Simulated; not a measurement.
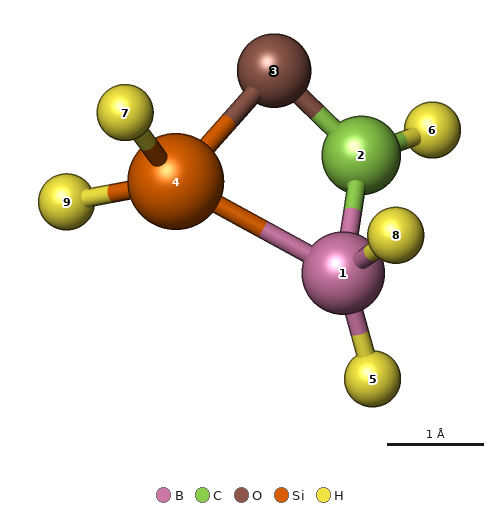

*The structure (ball-and-stick view, seen at an oblique angle; atoms are numbered from 1 in the order of the input).*

# Single-point calculation of CH$_{5}$BOSi

- system: CH$_{5}$BOSi
- method: RHF-CCSD(T), frozen core/def2-TZVPP

The geometry comes from this level: PBE0-D4/def2-TZVP.

### Input
```yaml
crystal:
  periodic: [false, false, false]
  atoms:
    - {symbol: B, position_ang: [-0.399717, 0.517225, -0.847023]}
    - {symbol: C, position_ang: [0.880505, 0.758204, 0.007238]}
    - {symbol: O, position_ang: [1.111212, -0.209526, 0.822831]}
    - {symbol: Si, position_ang: [-0.552565, -0.883570, 0.584893]}
    - {symbol: H, position_ang: [-1.108674, 1.408641, -1.211030]}
    - {symbol: H, position_ang: [1.619270, 1.570649, 0.051197]}
    - {symbol: H, position_ang: [-0.422447, -2.359647, 0.436280]}
    - {symbol: H, position_ang: [0.056186, -0.167998, -1.752542]}
    - {symbol: H, position_ang: [-1.183771, -0.633977, 1.908158]}
basis:
  gaussian: {orbitals: def2-TZVPP}
correlation: {method: ccsd_t}
```

Hardware: 2 threads of AMD EPYC, 31 GiB of memory available, shared host.

Launch command:
```bash
dft run in.yaml --threads 2 --pin off --events-out ev --progress --plain --max-ram 4352MiB
```

### What the program printed
```
Functional definition: HF
  name "HF"
  cite "Fock, Z. Phys. 61, 126 (1930) doi:10.1007/BF01340294"
  parent pbe
  exchange = exact_x
  correlation = 0
1206 factors; integrals over basis functions are off by at most 1.1e-3 eV
mean field evaluation 1: about -11678.1829 eV, gradient 3.1e1 eV
mean field evaluation 2: about -11678.4589 eV, gradient 3.1e1 eV
mean field evaluation 4: about -11681.0655 eV, gradient 4.9e0 eV
mean field evaluation 8: about -11681.1437 eV, gradient 3.6e-1 eV
mean field evaluation 16: about -11681.1453 eV, gradient 1.9e-6 eV
mean field -11681.14531787 eV, -429.2741726669 hartree, gradient 1.9e-6 eV, S^2 0.000000; 0 other end points of the search recorded, 0 dependent functions left out
8 core orbitals not correlated: weight in the atoms' cores, before any rotation towards them, 1.000 or more for the frozen orbitals, at most 0.000 for the correlated occupied ones
reference -11681.14531787 eV, -429.2741726669 hartree; 11, 11 occupied and 186, 186 virtual orbitals, 1206 factors
second order -17.03533985 eV of doubles, -0.00000000 eV of singles
cycle   1  -17.38876276 eV  change   -3.5e-1 eV  update   1.1e-1
cycle   2  -17.91371144 eV  change   -5.2e-1 eV  update   3.6e-2
cycle   3  -18.05456425 eV  change   -1.4e-1 eV  update   2.3e-2
cycle   4  -18.03891091 eV  change    1.6e-2 eV  update   7.5e-3
cycle   5  -18.03697804 eV  change    1.9e-3 eV  update   3.5e-3
cycle   6  -18.03793876 eV  change   -9.6e-4 eV  update   1.3e-3
cycle   7  -18.03714814 eV  change    7.9e-4 eV  update   5.8e-4
cycle   8  -18.03733939 eV  change   -1.9e-4 eV  update   3.2e-4
cycle   9  -18.03742986 eV  change   -9.0e-5 eV  update   1.1e-4
cycle  10  -18.03734189 eV  change    8.8e-5 eV  update   4.8e-5
cycle  11  -18.03737883 eV  change   -3.7e-5 eV  update   2.0e-5
cycle  12  -18.03738306 eV  change   -4.2e-6 eV  update   7.0e-6
```

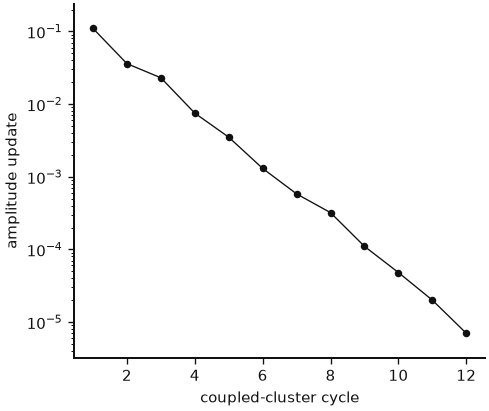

*Convergence of the coupled-cluster equations: amplitude update against the coupled-cluster cycle.*

The residual falls at every step.

```
perturbative correction -0.79213609 eV, -0.0291104645 hartree
Total energy: -11699.97483702 eV, -429.9661447328 hartree
```

### Results in brief

| quantity | value |
| --- | --- |
| outcome | converged |
| total energy | −11699.9748 eV |
| mean-field energy | −11681.1453 eV |
| CCSD correlation | −18.0374 eV |
| (T) correction | −0.7921 eV |
| T1 diagnostic | 0.019 |
| SCF solution under orbital rotations | stable |
| wall time | 65 s (CPU time 2.1 min) |
| peak memory | 2.6 GiB |
